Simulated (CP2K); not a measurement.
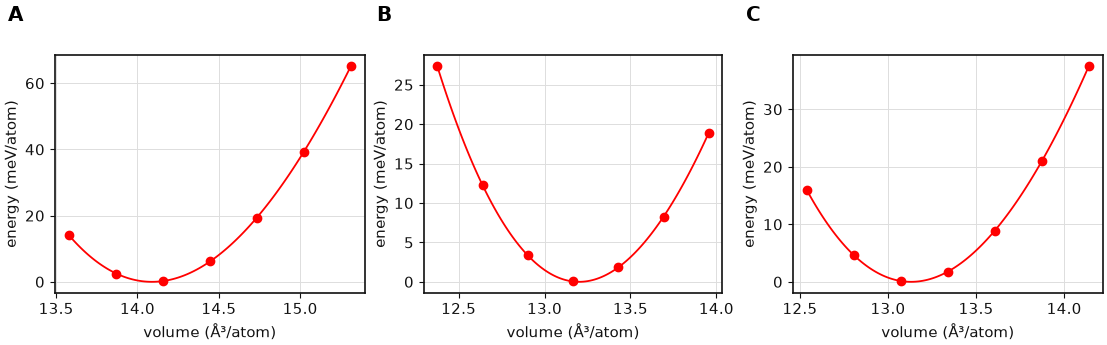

Each panel shows the energy against volume for one of these solids: Si₂Ni, Fm-3m (No. 225); TaCo, Pm-3m (No. 221); TiNi, Pm-3m (No. 221).

Computed with CP2K 2026.2: DFT in Gaussian orbitals with a plane-wave density, collinear spins; energies at scaled volumes of the given cell, shape and fractions fixed, counted from the fit's minimum, third-order Birch-Murnaghan fit. Level: PBEsol, collinear spin.

Q: Match the panels to the solids.

A: A is TaCo (energy from 0.19 meV/atom to 65.15 meV/atom, V0 14.09 Å³/atom, B0 228 GPa); B is Si₂Ni (energy from 0.05 meV/atom to 27.36 meV/atom, V0 13.2 Å³/atom, B0 153 GPa); C is TiNi (energy from 0.14 meV/atom to 37.50 meV/atom, V0 13.13 Å³/atom, B0 177 GPa).

Cost: 3 timed runs behind this (PBEsol equation of state; inputs of 2 to 3 atoms) needed 12 to 38 min of wall time each, on one thread of various AMD EPYC and Arm Neoverse processors. The hosts were shared with other jobs, which can slow a run.
